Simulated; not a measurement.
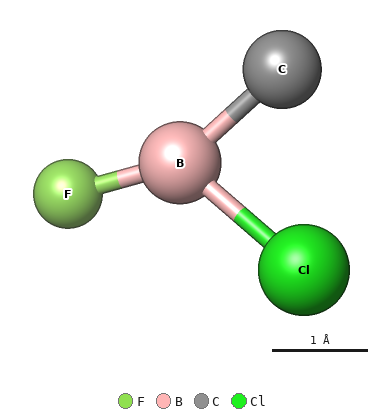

Figure 1. The input geometry (ball-and-stick view, seen at a tilt). Bond lengths as drawn: B–C 1.50 Å, B–Cl 1.82 Å and B–F 1.30 Å.

Single-point calculation, with input and output: CBClF

System: CBClF, multiplicity 2.
Method: UKS B3LYP-D4/def2-TZVPP.

The geometry comes from this level: PBE0-D4/def2-TZVP.

## Input file
```yaml
crystal:
  periodic: [false, false, false]
  atoms:
    - {symbol: F, position_ang: [0.044817, -0.120547, 2.023565]}
    - {symbol: B, position_ang: [0.073410, -0.201412, 0.730789]}
    - {symbol: C, position_ang: [-0.123663, 0.340702, -0.649491]}
    - {symbol: Cl, position_ang: [0.592569, -1.636377, -0.265598]}
basis:
  gaussian: {orbitals: def2-TZVPP}
magnetization: {spin_polarized: true, initial_magnetization: 1}
hamiltonian: {xc: {name: B3LYP}, dispersion: d4}
```

Hardware: 2 threads of Arm Neoverse N1, 15 GiB of memory available, shared host.

Run as:
```bash
dft run in.yaml --threads 2 --pin off --events-out ev --progress --plain --max-ram 4352MiB
```

## Log
```
Functional definition: B3LYP
  name "B3LYP"
  cite "Stephens, Devlin, Chabalowski & Frisch, J. Phys. Chem. 98, 11623 (1994) doi:10.1021/j100096a001"
  cite "Becke, Phys. Rev. A 38, 3098 (1988) doi:10.1103/PhysRevA.38.3098"
  cite "Lee, Yang & Parr, Phys. Rev. B 37, 785 (1988) doi:10.1103/PhysRevB.37.785"
  cite "Vosko, Wilk & Nusair, Can. J. Phys. 58, 1200 (1980) doi:10.1139/p80-159"
  parameter a0 = 0.2
  parameter ax = 0.72
  parameter ac = 0.81
  exchange = (1 - a0 - ax)*slater_x + ax*b88_x + a0*exact_x
  correlation = (1 - ac)*vwn_rpa_c + ac*lyp_c
818 factors; their error is unknown
mean field evaluation 1: about -16947.5344 eV, gradient 3.3e1 eV
mean field evaluation 2: about -16939.0432 eV, gradient 5.2e1 eV
mean field evaluation 4: about -16952.5912 eV, gradient 2.1e0 eV
mean field evaluation 8: about -16952.6113 eV, gradient 1.4e-1 eV
mean field evaluation 16: about -16952.6428 eV, gradient 1.0e-3 eV
mean field -16952.64276073 eV, -622.9981305428 hartree, gradient 4.7e-5 eV, S^2 0.753539; 3 other end points of the search recorded, 0 dependent functions left out
reference -16952.64297928 eV, -622.9981385744 hartree; 19, 18 occupied and 116, 117 virtual orbitals, 818 factors
Total energy: -16952.77069342 eV, -623.0028319825 hartree
```

## Key numbers

| quantity | value |
| --- | --- |
| outcome | converged |
| total energy | −16952.7707 eV |
| mean-field energy | −16952.6430 eV |
| dispersion energy | −0.1277 eV |
| ⟨S²⟩ | 0.754 |
| SCF solution under orbital rotations | stable |
| wall time | 6 s (CPU time 11 s) |
| peak memory | 0.26 GiB |
